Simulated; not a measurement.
# Single-point calculation, with input and output: La$_{3}$GdCl$_{4}$O$_{4}$ (part 1 of 2)

- system: La$_{3}$GdCl$_{4}$O$_{4}$ (12 atoms in the cell)
- method: DFT PBEsol+U, scalar-relativistic, plane waves, PAW, Ueff = 7 eV on Gd f, spin-polarised

The structure derives from a Materials Project entry. Figures and captions count atoms from 1; the log counts them from 0 in places.

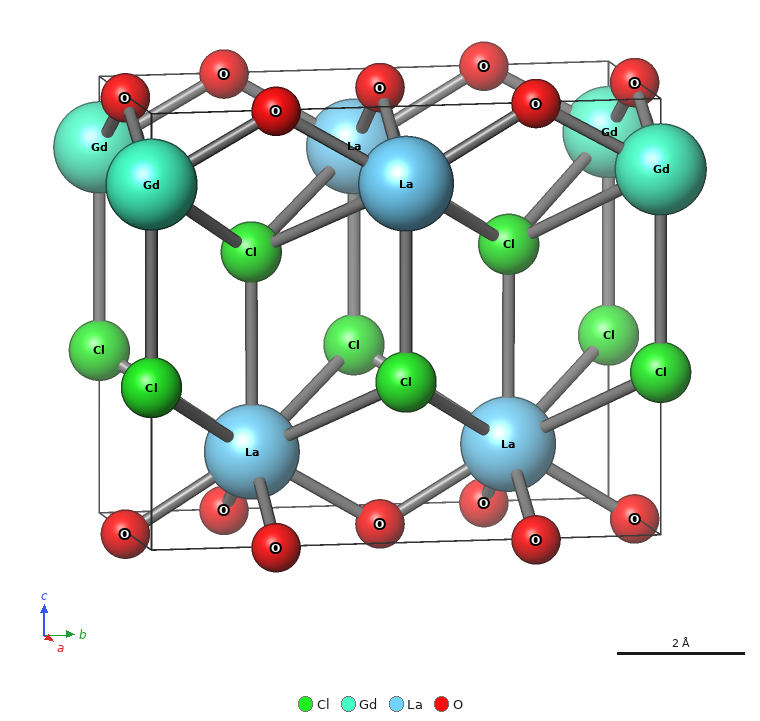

**Figure 1.** The input geometry (ball-and-stick view of the cell of the calculation, seen slightly off an axis). An atom can appear more than once, as a periodic image.

### Input file
```yaml
crystal:
  lattice:
    - [4.10947862, 0.0, 0.0]
    - [0.0, 8.21696363, 0.0]
    - [0.0, 0.0, 6.97382125]
  atoms:
    - { symbol: Cl, position: [0.0, 0.0, 0.372491] }
    - { symbol: Cl, position: [0.0, 0.5, 0.367744] }
    - { symbol: Cl, position: [0.5, 0.752783, 0.631861] }
    - { symbol: Cl, position: [0.5, 0.247217, 0.631861] }
    - { symbol: Gd, position: [0.0, 0.0, 0.837543], spin: 7.0 }
    - { symbol: La, position: [0.0, 0.5, 0.822265] }
    - { symbol: La, position: [0.5, 0.751632, 0.174253] }
    - { symbol: La, position: [0.5, 0.248368, 0.174253] }
    - { symbol: O, position: [0.5, 0.0, 0.993824] }
    - { symbol: O, position: [0.5, 0.5, 0.99984] }
    - { symbol: O, position: [0.0, 0.755214, 0.997032] }
    - { symbol: O, position: [0.0, 0.244786, 0.997032] }
basis:
  ecutwfc: 420
kpoints:
  mp_grid: { grid: [4, 2, 4] }
hamiltonian:
  xc: pbesol
  hubbard: { sites: [{ species: Gd, l: f, u_eff: 7.0 }] }
scf:
  occupations: { method: gaussian, width: 0.1 }
  lower_state_search: "off"
output:
  forces: true
  stress: true
  eigenvalues: true
  populations: true
  hubbard: { sites: [{ species: Gd, l: f }] }
magnetization:
  spin_polarized: true
```

Hardware: 8 threads of Arm Neoverse V1, 24 GiB of memory available, shared host.

Launch command:
```bash
dft run input.yaml --threads 8 --pin off --max-ram 14336MiB --backend cpu --events-out ev --progress --plain --runs-dir out
```

### What the program printed
```
Cl: projections on atomic orbitals take those of the free atom [Ne] 3s2 3p5, of charge +0.00 (hamiltonian.pseudopotentials.projection_atoms); the dataset's partial waves leave at most 2.1e-7 of an orbital's norm unspanned inside its sphere
Gd: projections on atomic orbitals take those of the free atom [Kr 4d10] 4f7 5s2 5p6 5d1 6s2, of charge +0.00 (hamiltonian.pseudopotentials.projection_atoms); the dataset's partial waves leave at most 2.5e-4 of an orbital's norm unspanned inside its sphere
La: projections on atomic orbitals take those of the free atom [Kr 4d10] 4f0 5s2 5p6 5d1 6s2, of charge +0.00 (hamiltonian.pseudopotentials.projection_atoms); the dataset's partial waves leave at most 1.9e-5 of an orbital's norm unspanned inside its sphere
O: projections on atomic orbitals take those of the free atom [He] 2s2 2p4, of charge +0.00 (hamiltonian.pseudopotentials.projection_atoms); the dataset's partial waves leave at most 1.9e-8 of an orbital's norm unspanned inside its sphere
Engine: dft, aarch64-unknown-linux-gnu
Pseudopotentials: kind: paw
Pseudopotential: Cl, paw, valence charge 7, recommended cutoff 420 eV (normal), Cl.paw
Pseudopotential: Gd, paw, valence charge 18, recommended cutoff 420 eV (normal), Gd.paw
Pseudopotential: La, paw, valence charge 11, recommended cutoff 420 eV (normal), La.paw
Pseudopotential: O, paw, valence charge 6, recommended cutoff 420 eV (normal), O.paw
Functional definition: PBEsol
  exchange = pbesol_x
  correlation = pbesol_c
Crystal: 12 atoms, lattice volume = 235.488 Å³
Basis set: ecut = 420 eV, 4609 PW (Γ), exchange–correlation on 60×120×96 points (8 copies of the dense FFT grid, shifted against one another)
Bands: 67, of which v1, the nominal top of the filled ones, is band 52 counted from 1 (51 counted from 0)
Symmetry: 4 space group operations
Space group: Pmm2 (ITA 25), of the structure as read, at distance tolerance 6.2e-5 Å
Magnetic group: BNS 25.57 (UNI 155), of the structure as read, at distance tolerance 6.2e-5 Å
k-points: 18 of 32 (time reversal used)
Non-local potential: Cl, projectors of the file, l = 0: 2, l = 1: 2, l = 2: 2
Non-local potential: Gd, projectors of the file, l = 0: 3, l = 1: 2, l = 2: 2, l = 3: 3
Non-local potential: La, projectors of the file, l = 0: 3, l = 1: 2, l = 2: 2, l = 3: 3
Non-local potential: O, projectors of the file, l = 0: 2, l = 1: 2, l = 2: 1
PAW form: soft (Blöchl's): semilocal exchange-correlation on the pseudo side does not see the compensation charge
PAW frozen core: Cl, regenerated for the run's functional, and the local potential with it (the file was generated under x = pbe(κ = 0.804, μ = 0.2195149727645171), c = pbe(β = 0.06672455060314922))
PAW frozen core: Gd, regenerated for the run's functional, and the local potential with it (the file was generated under x = pbe(κ = 0.804, μ = 0.2195149727645171), c = pbe(β = 0.06672455060314922))
PAW frozen core: La, regenerated for the run's functional, and the local potential with it (the file was generated under x = pbe(κ = 0.804, μ = 0.2195149727645171), c = pbe(β = 0.06672455060314922))
PAW frozen core: O, regenerated for the run's functional, and the local potential with it (the file was generated under x = pbe(κ = 0.804, μ = 0.2195149727645171), c = pbe(β = 0.06672455060314922))
PAW one-centre angular grid: Cl, 110 points (default); XC on 64 Gauss nodes
PAW one-centre angular grid: Gd, 590 points (default); XC on 64 Gauss nodes
PAW one-centre angular grid: La, 590 points (default); XC on 64 Gauss nodes
PAW one-centre angular grid: O, 110 points (default); XC on 64 Gauss nodes
Initial density: superposition of atomic densities (chi_scale 0.1, normalization cell, long waves kept (reshape's long-wave potential 0.06 eV rms))
Starting moments: Σ|m| = 7 μB on 1 of 12 sites
Initial wavefunctions: pseudopotential atomic-orbital guess
Functional: x = pbesol(κ = 0.804, μ = 0.12345679012345678), c = pbesol(β = 0.046)
SCF iter   1: F=—  HF=-34229.027146 eV  |F-HF|=—  |Δ(HF+E_count)|=         —  Δρ=1.06e-1 (↑1.06e-1 ↓7.69e-2)  dr2=4.27e1  dr2_m=1.51e1  M=6.664 μB ∫|m|=6.823 μB  β_m=1.00  ethr=3.10e-3  ⟨swp⟩=4.5  Hψ=8202  notcnv=0
preconditioner: auto → Kerker (q_TF=auto, 2.377 Å⁻¹)  [metal: Δε(μ)=0.089 eV  Ē_g=9.877 eV  σ=0.100 eV  W_gap=0.46  n_scr=60 (ndim 8)  ℏωp=23.2 eV  f_vac=0.000  D(μ)=10.38/eV (n_scr^D=90)]
spin=Collinear: Kerker preconditioning applied to the charge; magnetization (m = ρ↑ − ρ↓) channel mixes plain (no charge-response kernel on spin).
SCF iter   2: F=—  HF=-34224.969295 eV  |F-HF|=—  |Δ(HF+E_count)|=    4.06e0  Δρ=4.28e-2 (↑3.19e-2 ↓4.28e-2)  dr2=1.16e1  dr2_m=2.29e0  M=7.000 μB ∫|m|=7.197 μB  β_m=1.00  ethr=3.10e-3  ⟨swp⟩=4.1  Hψ=5906  notcnv=0  defer=16
preconditioner: auto → Resta (q_TF=auto, 2.377 Å⁻¹)  ε∞=5.4  [insulator: Δε(μ)=2.303 eV  Ē_g=11.185 eV  σ=0.100 eV  W_gap=1.00  n_scr=60 (ndim 8)  ℏωp=23.6 eV  f_vac=0.000  D(μ)=0.00/eV (n_scr^D=0)  ε∞_Penn≈5.4]
spin=Collinear: Resta preconditioning applied to the charge; magnetization (m = ρ↑ − ρ↓) channel mixes plain (no charge-response kernel on spin).
SCF iter   3: F=—  HF=-34223.330008 eV  |F-HF|=—  |Δ(HF+E_count)|=    1.64e0  Δρ=1.16e-2 (↑1.16e-2 ↓1.13e-2)  dr2=4.51e0  dr2_m=1.73e-2  M=7.000 μB ∫|m|=7.153 μB  β_m=1.00  ethr=3.10e-3  ⟨swp⟩=5.2  Hψ=6689  notcnv=0  defer=235
SCF iter   4: F=—  HF=-34224.491927 eV  |F-HF|=—  |Δ(HF+E_count)|=    1.16e0  Δρ=7.52e-3 (↑7.52e-3 ↓6.81e-3)  dr2=1.13e0  dr2_m=2.60e-3  M=7.000 μB ∫|m|=7.137 μB  β_m=1.00  ethr=3.10e-3  ⟨swp⟩=5.2  Hψ=4843  notcnv=0  defer=269
SCF iter   5: F=—  HF=-34225.113506 eV  |F-HF|=—  |Δ(HF+E_count)|=   6.22e-1  Δρ=5.72e-3 (↑5.72e-3 ↓5.09e-3)  dr2=2.10e-1  dr2_m=3.61e-3  M=7.000 μB ∫|m|=7.136 μB  β_m=1.00  ethr=1.10e-3  ⟨swp⟩=8.4  Hψ=7253  notcnv=0  defer=201
SCF iter   6: F=—  HF=-34225.490966 eV  |F-HF|=—  |Δ(HF+E_count)|=   3.77e-1  Δρ=2.80e-3 (↑2.80e-3 ↓2.58e-3)  dr2=5.00e-2  dr2_m=1.38e-4  M=7.000 μB ∫|m|=7.139 μB  β_m=0.30  ethr=2.04e-4  ⟨swp⟩=4.2  Hψ=5054  notcnv=0  defer=190
Mixer restart at iter 6: flushing history
spin-set hold released at iteration 6 (site moments contracting): the magnetisation degrees of freedom join the quasi-Newton model from the next iteration; the mixer history was flushed
SCF iter   7: F=—  HF=-34225.699319 eV  |F-HF|=—  |Δ(HF+E_count)|=   2.08e-1  Δρ=1.90e-3 (↑1.90e-3 ↓1.73e-3)  dr2=2.09e-2  dr2_m=1.22e-4  M=7.000 μB ∫|m|=7.138 μB  β_m=0.65  ethr=4.86e-5  ⟨swp⟩=2.0  Hψ=3563  notcnv=0  defer=188
SCF iter   8: F=—  HF=-34225.928025 eV  |F-HF|=—  |Δ(HF+E_count)|=   2.29e-1  Δρ=1.48e-3 (↑1.48e-3 ↓7.18e-4)  dr2=7.73e-3  dr2_m=8.74e-4  M=7.000 μB ∫|m|=7.134 μB  β_m=0.55  ethr=2.03e-5  ⟨swp⟩=3.1  Hψ=4609  notcnv=0  defer=188
SCF iter   9: F=—  HF=-34225.922566 eV  |F-HF|=—  |Δ(HF+E_count)|=   5.46e-3  Δρ=3.17e-4 (↑3.17e-4 ↓2.96e-4)  dr2=5.50e-4  dr2_m=1.01e-4  M=7.000 μB ∫|m|=7.135 μB  β_m=0.70  ethr=7.50e-6  ⟨swp⟩=2.3  Hψ=4362  notcnv=0  defer=185
SCF iter  10: F=—  HF=-34225.922870 eV  |F-HF|=—  |Δ(HF+E_count)|=   3.04e-4  Δρ=1.70e-4 (↑1.60e-4 ↓1.70e-4)  dr2=2.52e-4  dr2_m=7.30e-6  M=7.000 μB ∫|m|=7.135 μB  β_m=0.75  ethr=5.34e-7  ⟨swp⟩=2.1  Hψ=4229  notcnv=0  defer=184
SCF iter  11: F=—  HF=-34225.922945 eV  |F-HF|=—  |Δ(HF+E_count)|=   7.50e-5  Δρ=7.31e-5 (↑7.31e-5 ↓6.60e-5)  dr2=5.16e-5  dr2_m=2.47e-7  M=7.000 μB ∫|m|=7.136 μB  β_m=0.76  ethr=2.45e-7  ⟨swp⟩=2.0  Hψ=3819  notcnv=0  defer=184
SCF iter  12: F=—  HF=-34225.923134 eV  |F-HF|=—  |Δ(HF+E_count)|=   1.89e-4  Δρ=1.76e-5 (↑1.74e-5 ↓1.76e-5)  dr2=5.44e-6  dr2_m=7.01e-8  M=7.000 μB ∫|m|=7.136 μB  β_m=0.88  ethr=5.01e-8  ⟨swp⟩=2.1  Hψ=3461  notcnv=0  defer=184
SCF iter  13: F=—  HF=-34225.923137 eV  |F-HF|=—  |Δ(HF+E_count)|=   2.85e-6  Δρ=2.22e-5 (↑2.22e-5 ↓2.22e-5)  dr2=3.98e-6  dr2_m=6.97e-9  M=7.000 μB ∫|m|=7.136 μB  β_m=0.68  ethr=5.28e-9  ⟨swp⟩=2.0  Hψ=3881  notcnv=0  defer=184
iter 14 met the thresholds in force, and the SCF goes on: an eigenvalue changes by 0.54 meV, over its tolerance of 0.50 meV (output.eigenvalues, Limitations)
SCF iter  14: F=-34225.923136 eV  HF=-34225.923136 eV  |F-HF|=2.57e-8  |Δ(HF+E_count)|=   7.44e-7  Δρ=2.38e-6 (↑2.38e-6 ↓2.15e-6)  dr2=6.68e-8  dr2_m=1.52e-9  M=7.000 μB ∫|m|=7.136 μB  β_m=0.80  ethr=9.71e-11  ⟨swp⟩=19.6  Hψ=19915  notcnv=0
SCF iter  15: F=-34225.923136 eV  HF=-34225.923136 eV  |F-HF|=1.38e-9  |Δ(HF+E_count)|=   4.31e-9  Δρ=7.21e-7 (↑7.21e-7 ↓6.98e-7)  dr2=4.11e-9  dr2_m=3.74e-11  M=7.000 μB ∫|m|=7.136 μB  ethr=6.48e-11  ⟨swp⟩=2.9  Hψ=8617  notcnv=0
SCF 1 converged in 15 iterations: F = -34225.923136 eV  dr2 = 4.11e-9
  greatest PAW one-centre occupation: 0.998 electrons in one spin orbital (limit 2), on the Gd atom at site 4 (counted from 0), in its partial waves of l = 0
```

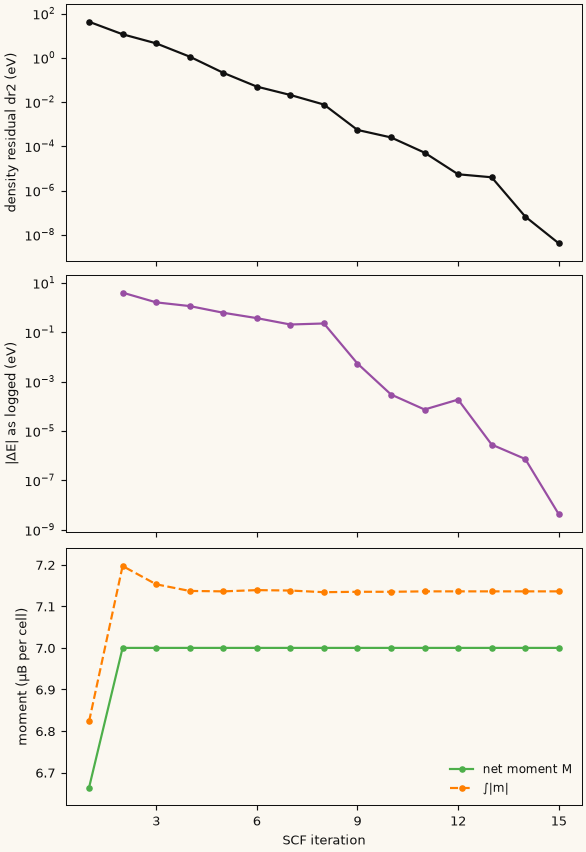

**Figure 2.** Convergence of the self-consistent field: density residual dr2, size of the energy change and magnetic moment against the SCF iteration. The residual falls at every step. The net moment goes from 6.7 to 7.0 μB per cell.

```
SCF converged after 15 iterations
an eigenvalue changed by more than its tolerance at an iteration that met the thresholds in force, so the SCF went on 1 time: the last check found none over its tolerance
Magnetization: 7.0000 μB (55.0000 up, 48.0000 down)
Absolute magnetization: 7.1359 μB (∫|ρ↑−ρ↓|, with the PAW one-centre terms)
Spin contamination: 0.0083 ħ² per cell (⟨S²⟩ above its minimum at these occupations)
Per-site moments (μB) at R_I (Å): [(-0.0033904889130646812, 1.323744893671037), (-0.0005854086912820576, 1.307521135953141), (-0.004112819265437855, 1.3164072937466953), (-0.0041128192654376495, 1.3164072937466953), (6.865469571001642, 0.9481055333555838), (-0.00031387204318173936, 0.9896157429884532), (5.237884454527628e-6, 0.988990405797065), (5.237884454587505e-6, 0.988990405797065), (-0.020357482082636685, 0.9594312663435327), (-2.568909229113503e-5, 0.989538179259894), (-0.011260375878550116, 0.9481055333555838), (-0.011260375878550732, 0.948105533355584)]
Free energy (F): -34225.923136 eV
Harris-Foulkes:  -34225.923136 eV  (|F-HF|=1.38e-9)
Internal energy: -34225.923136 eV  (E = F + TS)
E sigma→0 (E₀):  -34225.923136 eV
Fermi energy:    9.432263 eV
```

Time and hardware: the PBEsol+U single point behind this (12 atoms in its input) needed 18 s on 8 threads of Arm Neoverse V1. The machine was shared with other jobs. The program was a development build.
